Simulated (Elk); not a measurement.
# NbAgO3 (Pm-3m): optical spectra by all-electron TDDFT kernels and BSE

Aim: the absorption spectrum of NbAgO3 (Pm-3m) from independent particles, RPA, two TDDFT kernels and the Bethe-Salpeter equation.

Method: PBEsol with a scissors shift, linear response and BSE, all-electron APW+lo, in Elk 11.2.3 (patched build).

### 1. Starting point

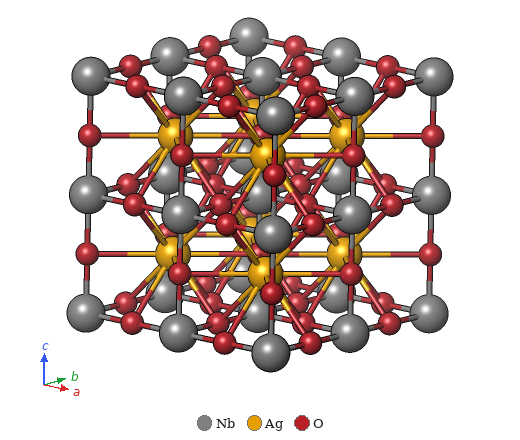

Start, viewed from a free direction; niobium grey, silver orange, oxygen red. 2×2×2 cells are drawn. Some periodic images of atoms are drawn too.

Structure file:

```cif
data_structure
_symmetry_space_group_name_H-M 'Pm-3m'
_symmetry_Int_Tables_number 221
_cell_length_a 4.0240
_cell_length_b 4.0240
_cell_length_c 4.0240
_cell_angle_alpha 90.000
_cell_angle_beta 90.000
_cell_angle_gamma 90.000
_cell_volume 65.16
loop_
_atom_site_label
_atom_site_type_symbol
_atom_site_symmetry_multiplicity
_atom_site_Wyckoff_symbol
_atom_site_fract_x
_atom_site_fract_y
_atom_site_fract_z
_atom_site_occupancy
Nb1 Nb 1 a 0.00000 0.00000 0.00000 1
Ag1 Ag 1 b 0.50000 0.50000 0.50000 1
O1 O 3 d 0.50000 0.00000 0.00000 1
```

The cell and positions are those that the Materials Project relaxed with its own functionals (PBE, PBE+U or r2SCAN), kept fixed.

### 2. Ground state

elk.in reads:

```
tasks
  0

xctype
  22

rgkmax
  8.5

gmaxvr
  18.0

lmaxapw
  10

lmaxo
  8

nxlo
  2

lorbcnd
  .true.

autolinengy
  .true.

tshift
  .false.

ngridk
  6 6 6

swidth
  0.0005

maxscl
  80

sppath
  './'

avec
  7.6042314693 0.0000000000 0.0000000000
  0.0000000000 7.6042314693 0.0000000000
  0.0000000000 0.0000000000 7.6042314693

atoms
  3
  'Nb.in'
  1
  0.0000000000 0.0000000000 0.0000000000
  'Ag.in'
  1
  0.5000000000 0.5000000000 0.5000000000
  'O.in'
  3
  0.5000000000 0.0000000000 0.0000000000
  0.0000000000 0.5000000000 0.0000000000
  0.0000000000 0.0000000000 0.5000000000
```

Started as:

```bash
$ OMP_NUM_THREADS=4 elk > log
```

Numbers of over 12 decimals in the logs are rounded to 6 here.

The log of the run:

```text
┌─────────────────────────┐
│ Elk code version 11.2.3 │
└─────────────────────────┘

All units are atomic (Hartree, Bohr, etc.)

┌─────────────────────────────────────────────────┐
│ Ground-state run starting from atomic densities │
└─────────────────────────────────────────────────┘

Lattice vectors :
   7.604231469       0.000000000       0.000000000
   0.000000000       7.604231469       0.000000000
   0.000000000       0.000000000       7.604231469

Reciprocal lattice vectors :
  0.8262748619       0.000000000       0.000000000
   0.000000000      0.8262748619       0.000000000
   0.000000000       0.000000000      0.8262748619

Unit cell volume      :    439.7096373
Brillouin zone volume :   0.5641227583

Muffin-tin inner radius fraction :   0.1000000000E-01

Nuclei treated as point charges

Species : 1 (Nb)
 parameters loaded from : Nb.in
 name : niobium
 nuclear charge    :   -41.00000000
 electronic charge :    41.00000000
 atomic mass :    169357.9704
 muffin-tin radius :    2.217159298
 number of radial points in muffin-tin :   1193
 inner part over the whole radius :   0.9996078601E-02
 number on inner part of muffin-tin    :    845
 approximate nuclear radius :   0.8268951942E-04
 number of mesh points to nuclear radius :    423
 atomic positions (lattice), magnetic fields (Cartesian) :
  1 :   0.00000000  0.00000000  0.00000000    0.00000000  0.00000000  0.00000000

Species : 2 (Ag)
 parameters loaded from : Ag.in
 name : silver
 nuclear charge    :   -47.00000000
 electronic charge :    47.00000000
 atomic mass :    196631.6998
 muffin-tin radius :    2.600000000
 number of radial points in muffin-tin :   1193
 inner part over the whole radius :   0.9869554211E-02
 number on inner part of muffin-tin    :    849
 approximate nuclear radius :   0.8648227117E-04
 number of mesh points to nuclear radius :    425
 atomic positions (lattice), magnetic fields (Cartesian) :
  1 :   0.50000000  0.50000000  0.50000000    0.00000000  0.00000000  0.00000000

Species : 3 (O)
 parameters loaded from : O.in
 name : oxygen
 nuclear charge    :   -8.000000000
 electronic charge :    8.000000000
 atomic mass :    29165.12205
 muffin-tin radius :    1.534956437
 number of radial points in muffin-tin :    593
 inner part over the whole radius :   0.9963263558E-02
 number on inner part of muffin-tin    :    406
 approximate nuclear radius :   0.5115538663E-04
 number of mesh points to nuclear radius :    175
 atomic positions (lattice), magnetic fields (Cartesian) :
  1 :   0.50000000  0.00000000  0.00000000    0.00000000  0.00000000  0.00000000
  2 :   0.00000000  0.50000000  0.00000000    0.00000000  0.00000000  0.00000000
  3 :   0.00000000  0.00000000  0.50000000    0.00000000  0.00000000  0.00000000

Total number of atoms per unit cell :    5
Total muffin-tin volume :    164.7224730
[...]
Coulomb                     :     -18802.599567650
 Coulomb potential           :     -14931.597810184
 nuclear-nuclear             :     -1078.2918188729
 electron-nuclear            :     -20538.370710158
 Hartree                     :      2814.0629613810
 Madelung                    :     -11336.800662558
 xc potential                :     -374.14623879696
 exchange                    :     -282.88056114033
 correlation                 :     -6.179364
 electron entropic           :    -0.11577562096089E-11
 total energy                :     -9359.1496673258

Difference between fixed linearisation and Fermi energies (dlefe) :  -0.1407850480

Density of states at Fermi energy :   0.2001689252E-06
 (states/Hartree/unit cell)

Estimated indirect band gap :   0.4327917265E-01
 from k-point 4 to k-point 1
Estimated direct band gap   :   0.6315525610E-01
 at k-point 1

Charges :
 core                        :    62.00000000
 valence                     :    50.00000000
 interstitial                :    6.943704281
 muffin-tins (core leakage)
  species : 1 (Nb)
   atom 1                    :    36.93039529     (  0.1776398556E-04)
  species : 2 (Ag)
   atom 1                    :    45.39589049     ( -0.3322335402E-06)
  species : 3 (O)
   atom 1                    :    7.576669979     ( -0.1863313992E-07)
[...]
total in muffin-tins        :    105.0562957
 total calculated charge     :    111.9994607
 total charge                :    112.0000000
 error                       :   0.5393376490E-03

[... loops left out ...]

┌──────────────────┐
│ Loop number : 17 │
└──────────────────┘

Energies :
 Fermi                       :     0.218365
 sum of occupied eigenvalues :     -5561.9269127653
 electron kinetic            :      9736.0547003784
 core electron kinetic       :      9407.2607806963
 Coulomb                     :     -18805.749216041
 Coulomb potential           :     -14919.032636215
 nuclear-nuclear             :     -1078.2918188729
 electron-nuclear            :     -20557.135067423
 Hartree                     :      2829.6776702547
 Madelung                    :     -11346.232897934
 xc potential                :     -378.94897692914
 exchange                    :     -282.43707614834
 correlation                 :     -6.203299
 electron entropic           :    -0.10274293101695E-11
 total energy                :     -9358.3348904846

Difference between fixed linearisation and Fermi energies (dlefe) :  -0.9571416028E-01

Density of states at Fermi energy :   0.2001285798E-06
 (states/Hartree/unit cell)

Estimated indirect band gap :   0.4867001680E-01
 from k-point 10 to k-point 4
Estimated direct band gap   :   0.5634008808E-01
 at k-point 4

Charges :
 core                        :    62.00000000
 valence                     :    50.00000000
 interstitial                :    7.578690821
 muffin-tins (core leakage)
  species : 1 (Nb)
[...]
species : 2 (Ag)
[...]
species : 3 (O)
[...]
atom 2                    :    6.938594521     ( -0.1255278814E-07)
   atom 3                    :    6.938594521     ( -0.1255278814E-07)
 total in muffin-tins        :    104.4213092
 total calculated charge     :    111.9995661
 total charge                :    112.0000000
 error                       :   0.4339232939E-03

┌──────────────────────────────┐
│ Self-consistent loop stopped │
└──────────────────────────────┘

Wrote STATE.OUT
```

Wall time 74 s (4 threads of Arm Neoverse V2, shared host); peak memory 0.48 GiB.

Gap 1.32 eV, least direct gap 1.53 eV on this mesh.

### 3. TB09 potential

The TB09 potential is fitted to give wider gaps than a GGA at the cost of a density functional; the difference of the two least direct gaps sets the scissors shift.

elk.in, as its differences from that of step 2:

```diff
@@ -4,3 +4,3 @@
 xctype
-  22
+  100 208 12
 
@@ -18,9 +18,3 @@
 
-nxlo
-  2
-
 lorbcnd
-  .true.
-
-autolinengy
   .true.
@@ -37,3 +31,12 @@
 maxscl
-  80
+  35
+
+mixtype
+  3
+
+epspot
+  1.e-5
+
+epsengy
+  1.0
```

Started as:

```bash
$ OMP_NUM_THREADS=4 elk > log
```

The log of the run:

```text
┌─────────────────────────┐
│ Elk code version 11.2.3 │
└─────────────────────────┘

All units are atomic (Hartree, Bohr, etc.)

┌─────────────────────────────────────────────────┐
│ Ground-state run starting from atomic densities │
└─────────────────────────────────────────────────┘

Lattice vectors :
   7.604231469       0.000000000       0.000000000
   0.000000000       7.604231469       0.000000000
   0.000000000       0.000000000       7.604231469

Reciprocal lattice vectors :
  0.8262748619       0.000000000       0.000000000
[...]
muffin-tins (core leakage)
  species : 1 (Nb)
[...]
species : 2 (Ag)
[...]
species : 3 (O)
[...]
atom 2                    :    7.108446815     ( -0.5847314366E-07)
   atom 3                    :    7.108446815     ( -0.5847314366E-07)
 total in muffin-tins        :    104.8837887
 total calculated charge     :    111.9994976
 total charge                :    112.0000000
 error                       :   0.5024190491E-03

Tran-Blaha '09 constant c :    1.405607083

┌──────────────────────────────┐
│ Self-consistent loop stopped │
└──────────────────────────────┘

Wrote STATE.OUT
[key lines of the parts left out:]
total energy                :     -9068.5239508886
```

Elapsed: 3.5 min, on 4 threads; peak memory 0.48 GiB.

Gap 1.73 eV, least direct gap 1.73 eV on this mesh. The potential's own target was not met, but the gap had settled. The shift taken is 0.193 eV.

### 4. Shifted mesh for spectra

Spectra converge faster on a mesh shifted off the symmetry points, so the states are solved again there.

elk.in, as its differences from that of step 3:

```diff
@@ -4,3 +4,3 @@
 xctype
-  100 208 12
+  22
 
@@ -18,3 +18,9 @@
 
+nxlo
+  2
+
 lorbcnd
+  .true.
+
+autolinengy
   .true.
@@ -25,3 +31,3 @@
 ngridk
-  6 6 6
+  4 4 4
 
@@ -31,12 +37,9 @@
 maxscl
-  35
+  80
 
-mixtype
-  3
+vkloff
+  0.05 0.15 0.25
 
-epspot
-  1.e-5
-
-epsengy
-  1.0
+nempty
+  10
```

Started as:

```bash
$ OMP_NUM_THREADS=4 elk > log
```

The log of the run:

```text
┌─────────────────────────┐
│ Elk code version 11.2.3 │
└─────────────────────────┘

All units are atomic (Hartree, Bohr, etc.)

┌─────────────────────────────────────────────────┐
│ Ground-state run starting from atomic densities │
└─────────────────────────────────────────────────┘

Lattice vectors :
   7.604231469       0.000000000       0.000000000
   0.000000000       7.604231469       0.000000000
   0.000000000       0.000000000       7.604231469

Reciprocal lattice vectors :
  0.8262748619       0.000000000       0.000000000
[...]
interstitial                :    7.579471466
 muffin-tins (core leakage)
  species : 1 (Nb)
[...]
species : 2 (Ag)
[...]
species : 3 (O)
[...]
atom 2                    :    6.938895929     ( -0.1254347337E-07)
   atom 3                    :    6.938895929     ( -0.1254347337E-07)
 total in muffin-tins        :    104.4205285
 total calculated charge     :    111.9995373
 total charge                :    112.0000000
 error                       :   0.4627320660E-03

┌──────────────────────────────┐
│ Self-consistent loop stopped │
└──────────────────────────────┘

Wrote STATE.OUT
[key lines of the parts left out:]
total energy                :     -9358.3344861826
```

Elapsed: 3.6 min, on 4 threads; peak memory 0.63 GiB.

Gap 1.40 eV, least direct gap 1.62 eV on this mesh.

### 5. Independent particles

The simplest spectrum: a sum over transitions, no local fields.

elk.in, as its differences from that of step 4:

```diff
@@ -1,3 +1,4 @@
 tasks
-  0
+  120
+  121
 
@@ -33,8 +34,2 @@
 
-swidth
-  0.0005
-
-maxscl
-  80
-
 vkloff
@@ -44,2 +39,20 @@
   10
+
+swidth
+  0.00551
+
+scissor
+  0.00708
+
+gmaxrf
+  2.5
+
+wplot
+  214 100 0
+  0.0 0.3942
+
+optcomp
+  1 1
+  2 2
+  3 3
```

Started as:

```bash
$ OMP_NUM_THREADS=4 elk > log
```

The log of the run:

```text
┌─────────────────────────────────┐
│ Elk code version 11.2.3 started │
└─────────────────────────────────┘

Info(readinput): the functional depends on the density's gradient
 muffin-tin radial points multiplied by    2.00000
 (not where nrmtscf is given)

┌────────────────────┐
│ Current task : 120 │
└────────────────────┘
Info(checkmt): changed muffin-tin radius of species 1 (Nb) from   2.6000 to   2.2172
Info(checkmt): changed muffin-tin radius of species 3 (O) from   1.8000 to   1.5350

Info(genpmat): 1 of 64 k-points
Info(genpmat): 2 of 64 k-points
[... further progress lines ...]

Info(writepmat):
 momentum matrix elements written to file PMAT.OUT

┌────────────────────┐
│ Current task : 121 │
└────────────────────┘
Info(dielectric): 1 of 64 k-points
Info(dielectric): 2 of 64 k-points
[... further progress lines ...]

Info(dielectric):
 dielectric tensor written to EPSILON_ij.OUT
 optical conductivity written to SIGMA_ij.OUT
 for components
  i = 1, j = 1
  i = 2, j = 2
  i = 3, j = 3

┌──────────────────┐
│ Elk code stopped │
└──────────────────┘
```

The job ended after 6.1 s (4 threads; peak memory 0.29 GiB).

ε(0) = 8.21, tallest peak 8.59 at 4.66 eV.

### 6. RPA with local fields

Local fields come in through the Hartree kernel.

elk.in, as its differences from that of step 5:

```diff
@@ -1,4 +1,3 @@
 tasks
-  120
-  121
+  320
 
@@ -47,3 +46,3 @@
 gmaxrf
-  2.5
+  1.5
 
@@ -57,2 +56,5 @@
   3 3
+
+fxctype
+  1
```

Started as:

```bash
$ OMP_NUM_THREADS=4 elk > log
```

The log of the run:

```text
┌─────────────────────────────────┐
│ Elk code version 11.2.3 started │
└─────────────────────────────────┘

Info(readinput): the functional depends on the density's gradient
 muffin-tin radial points multiplied by    2.00000
 (not where nrmtscf is given)

┌────────────────────┐
│ Current task : 320 │
└────────────────────┘
Info(checkmt): changed muffin-tin radius of species 1 (Nb) from   2.6000 to   2.2172
Info(checkmt): changed muffin-tin radius of species 3 (O) from   1.8000 to   1.5350
Info(tddftlr): 1 of 64 k-points
Info(tddftlr): 2 of 64 k-points
[... further progress lines ...]

Info(tddftlr):
 Dielectric tensor written to EPSILON_TDDFT_ij.OUT
 Inverse written to EPSINV_TDDFT_ij.OUT
 Macroscopic part written to EPSM_TDDFT_ij.OUT
 for components
  i = 1, j = 1
  i = 2, j = 2
  i = 3, j = 3

 Faraday angle parameters Δδ and Δβ written to FARADAY.OUT
 MOKE Kerr angle written to KERR_TDDFT.OUT
 Magnetic linear dichroism (MLD) spectrum written to MLD.OUT

 Note that the q-vector is zero and therefore the head of the
 tensor is a 3 × 3 matrix and the wings are 3 × ngrf matrices

┌──────────────────┐
│ Elk code stopped │
└──────────────────┘
```

It took 45 s on 4 threads; peak memory 0.33 GiB.

ε(0) = 8.08, tallest peak 8.69 at 4.66 eV.

### 7. Bootstrap kernel

The bootstrap kernel is long-ranged and tied to the screening, and can bind an exciton.

elk.in, as its differences from that of step 6:

```diff
@@ -58,3 +58,3 @@
 fxctype
-  1
+  210
```

Started as:

```bash
$ OMP_NUM_THREADS=4 elk > log
```

The log of the run:

```text
┌─────────────────────────────────┐
│ Elk code version 11.2.3 started │
└─────────────────────────────────┘

Info(readinput): the functional depends on the density's gradient
 muffin-tin radial points multiplied by    2.00000
 (not where nrmtscf is given)

┌────────────────────┐
│ Current task : 320 │
└────────────────────┘
Info(checkmt): changed muffin-tin radius of species 1 (Nb) from   2.6000 to   2.2172
Info(checkmt): changed muffin-tin radius of species 3 (O) from   1.8000 to   1.5350
Info(tddftlr): 1 of 64 k-points
Info(tddftlr): 2 of 64 k-points
[... further progress lines ...]
Info(tddftlr): done 10 bootstrap iterations
 head of matrix v⁻¹⸍² f_xc v⁻¹⸍² :   0.1099332753
  multiplied by -4π gives α :   -1.381462281

Info(tddftlr):
 Dielectric tensor written to EPSILON_TDDFT_ij.OUT
 Inverse written to EPSINV_TDDFT_ij.OUT
 Macroscopic part written to EPSM_TDDFT_ij.OUT
 for components
  i = 1, j = 1
  i = 2, j = 2
  i = 3, j = 3

 Faraday angle parameters Δδ and Δβ written to FARADAY.OUT
 MOKE Kerr angle written to KERR_TDDFT.OUT
 Magnetic linear dichroism (MLD) spectrum written to MLD.OUT

 Note that the q-vector is zero and therefore the head of the
 tensor is a 3 × 3 matrix and the wings are 3 × ngrf matrices

┌──────────────────┐
│ Elk code stopped │
└──────────────────┘
```

The job ended after 46 s (4 threads; peak memory 0.33 GiB).

ε(0) = 8.94, tallest peak 9.85 at 3.11 eV.

### 8. Adiabatic LDA kernel

A local kernel lacks the 1/q² term that binds excitons in a solid.

elk.in, as its differences from that of step 7:

```diff
@@ -58,3 +58,3 @@
 fxctype
-  210
+  3
```

Started as:

```bash
$ OMP_NUM_THREADS=4 elk > log
```

The log of the run:

```text
┌─────────────────────────────────┐
│ Elk code version 11.2.3 started │
└─────────────────────────────────┘

Info(readinput): the functional depends on the density's gradient
 muffin-tin radial points multiplied by    2.00000
 (not where nrmtscf is given)

┌────────────────────┐
│ Current task : 320 │
└────────────────────┘
Info(checkmt): changed muffin-tin radius of species 1 (Nb) from   2.6000 to   2.2172
Info(checkmt): changed muffin-tin radius of species 3 (O) from   1.8000 to   1.5350
Info(tddftlr): 1 of 64 k-points
Info(tddftlr): 3 of 64 k-points
[... further progress lines ...]

Info(tddftlr):
 Dielectric tensor written to EPSILON_TDDFT_ij.OUT
 Inverse written to EPSINV_TDDFT_ij.OUT
 Macroscopic part written to EPSM_TDDFT_ij.OUT
 for components
  i = 1, j = 1
  i = 2, j = 2
  i = 3, j = 3

 Faraday angle parameters Δδ and Δβ written to FARADAY.OUT
 MOKE Kerr angle written to KERR_TDDFT.OUT
 Magnetic linear dichroism (MLD) spectrum written to MLD.OUT

 Note that the q-vector is zero and therefore the head of the
 tensor is a 3 × 3 matrix and the wings are 3 × ngrf matrices

┌──────────────────┐
│ Elk code stopped │
└──────────────────┘
```

Run time: 49 s. Hardware: 4 threads; peak memory 0.33 GiB.

ε(0) = 8.13, tallest peak 8.67 at 4.66 eV.

### 9. Inverse dielectric matrix

The static inverse dielectric matrix screens the electron-hole attraction in the next steps.

elk.in, as its differences from that of step 8:

```diff
@@ -1,3 +1,3 @@
 tasks
-  320
+  180
 
@@ -46,3 +46,3 @@
 gmaxrf
-  1.5
+  2.5
 
@@ -56,5 +56,2 @@
   3 3
-
-fxctype
-  3
```

Started as:

```bash
$ OMP_NUM_THREADS=4 elk > log
```

The log of the run:

```text
┌─────────────────────────────────┐
│ Elk code version 11.2.3 started │
└─────────────────────────────────┘

Info(readinput): the functional depends on the density's gradient
 muffin-tin radial points multiplied by    2.00000
 (not where nrmtscf is given)

┌────────────────────┐
│ Current task : 180 │
└────────────────────┘
Info(checkmt): changed muffin-tin radius of species 1 (Nb) from   2.6000 to   2.2172
Info(checkmt): changed muffin-tin radius of species 3 (O) from   1.8000 to   1.5350

Info(epsinv): 1 of 10 q-points
Info(epsinv): 2 of 10 q-points
[... further progress lines ...]

Info(writeepsinv):
 inverse RPA dielectric function, ϵ⁻¹(G,G',q,w), written to EPSINV.OUT

┌──────────────────┐
│ Elk code stopped │
└──────────────────┘
```

Elapsed: 17 min, on 4 threads; peak memory 0.33 GiB.

(Continued in part 2 of 2.)

[Paths, hosts, dates, memory and timing lines, banners, echoed tables and standing remarks are left out of the program output.]

[Logs are printed without paths, hosts, clocks, repeated set-up lines and the standing remarks that a program may print on its own settings, such as how far it seeks lower states.]

[Runs of the session that timed out or met a known fault of the program may be left out.]

[Hosts, paths, dates, database ids (printed as entryN), source tags and the programs' standing remarks are cut or masked in the printed files.]
